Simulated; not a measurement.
## Single-point calculation of CH₃SeSi (charge −1)

- system: CH₃SeSi, charge −1
- method: RHF-CCSD(T), frozen core/def2-TZVPPD

The geometry comes from this level: PBE0-D4/def2-TZVPD.

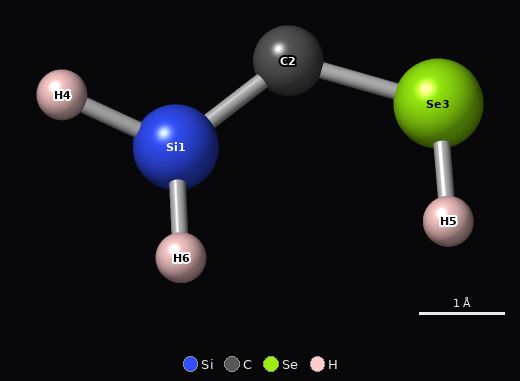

The input geometry (ball-and-stick view, seen at a tilt; atoms are numbered from 1 in the order of the input). Bond lengths as drawn: C–Se 1.84 Å, C–Si 1.72 Å, H–Se 1.52 Å and H–Si 1.49 to 1.51 Å.

### Input
```yaml
crystal:
  periodic: [false, false, false]
  atoms:
    - {symbol: Si, position_ang: [0.086500, 0.195724, -0.174945]}
    - {symbol: C, position_ang: [0.378913, -1.491334, 0.000332]}
    - {symbol: Se, position_ang: [1.158630, -2.290986, 1.464586]}
    - {symbol: H, position_ang: [-0.319694, 0.715454, -1.515693]}
    - {symbol: H, position_ang: [1.695090, -1.208419, 2.387458]}
    - {symbol: H, position_ang: [0.744203, 1.312800, 0.604536]}
basis:
  gaussian: {orbitals: "def2-TZVPPD.json"}
total_charge: -1
correlation: {method: ccsd_t}
```

Launch command:
```bash
dft run in.yaml --threads 2 --pin off --events-out ev --progress --plain --max-ram 4352MiB
```

### Output
```
Functional definition: HF
  name "HF"
  cite "Fock, Z. Phys. 61, 126 (1930) doi:10.1007/BF01340294"
  parent pbe
  exchange = exact_x
  correlation = 0
1135 factors; integrals over basis functions are off by at most 1.0e-3 eV
mean field evaluation 1: about -74239.0295 eV, gradient 1.9e1 eV
mean field evaluation 2: about -74239.2018 eV, gradient 1.9e1 eV
mean field evaluation 4: about -74240.8580 eV, gradient 3.5e0 eV
mean field evaluation 8: about -74240.9339 eV, gradient 5.5e-1 eV
mean field evaluation 16: about -74240.9383 eV, gradient 1.4e-6 eV
mean field evaluation 32: about -74223.3289 eV, gradient 1.9e1 eV
mean field -74240.93831364 eV, -2728.3041607109 hartree, gradient 1.6e-6 eV, S^2 0.000000; 2 other end points of the search recorded, 0 dependent functions left out; unrestricted orbitals would lower it
15 core orbitals not correlated: weight in the atoms' cores, before any rotation towards them, 1.000 or more for the frozen orbitals, at most 0.000 for the correlated occupied ones
reference -74240.93831364 eV, -2728.3041607109 hartree; 14, 14 occupied and 164, 164 virtual orbitals, 1135 factors
second order -15.85754601 eV of doubles, -0.00000000 eV of singles
cycle   1  -15.82668933 eV  change    3.1e-2 eV  update   1.2e-1
cycle   2  -16.37898833 eV  change   -5.5e-1 eV  update   4.2e-2
cycle   3  -16.50695784 eV  change   -1.3e-1 eV  update   2.4e-2
cycle   4  -16.49296402 eV  change    1.4e-2 eV  update   8.4e-3
cycle   5  -16.49055714 eV  change    2.4e-3 eV  update   4.9e-3
cycle   6  -16.49177031 eV  change   -1.2e-3 eV  update   1.9e-3
cycle   7  -16.49135426 eV  change    4.2e-4 eV  update   9.0e-4
cycle   8  -16.49138125 eV  change   -2.7e-5 eV  update   3.6e-4
cycle   9  -16.49160756 eV  change   -2.3e-4 eV  update   1.5e-4
cycle  10  -16.49155900 eV  change    4.9e-5 eV  update   7.7e-5
cycle  11  -16.49152333 eV  change    3.6e-5 eV  update   4.2e-5
cycle  12  -16.49155763 eV  change   -3.4e-5 eV  update   2.2e-5
cycle  13  -16.49155981 eV  change   -2.2e-6 eV  update   1.1e-5
```

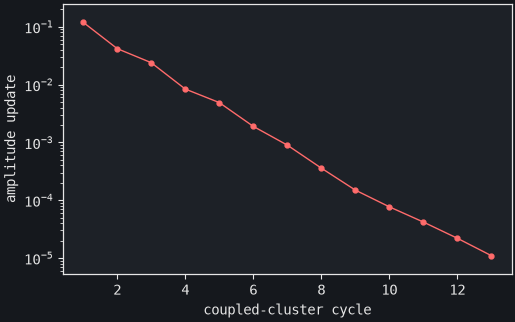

Convergence of the coupled-cluster equations: amplitude update against the coupled-cluster cycle. The residual falls at every step.

```
perturbative correction -0.87591190 eV, -0.0321891687 hartree
Total energy: -74258.30578535 eV, -2728.9424035242 hartree
```

### Results in brief

```csv
quantity,value
outcome,converged
total energy,−74258.3058 eV
mean-field energy,−74240.9383 eV
CCSD correlation,−16.4916 eV
(T) correction,−0.8759 eV
T1 diagnostic,0.018
SCF solution under orbital rotations,stable within restricted orbitals
hardware,"2 threads of Arm Neoverse V2, 23 GiB of memory available, shared host"
wall time,82 s (CPU time 2.7 min)
peak memory,2.1 GiB
```
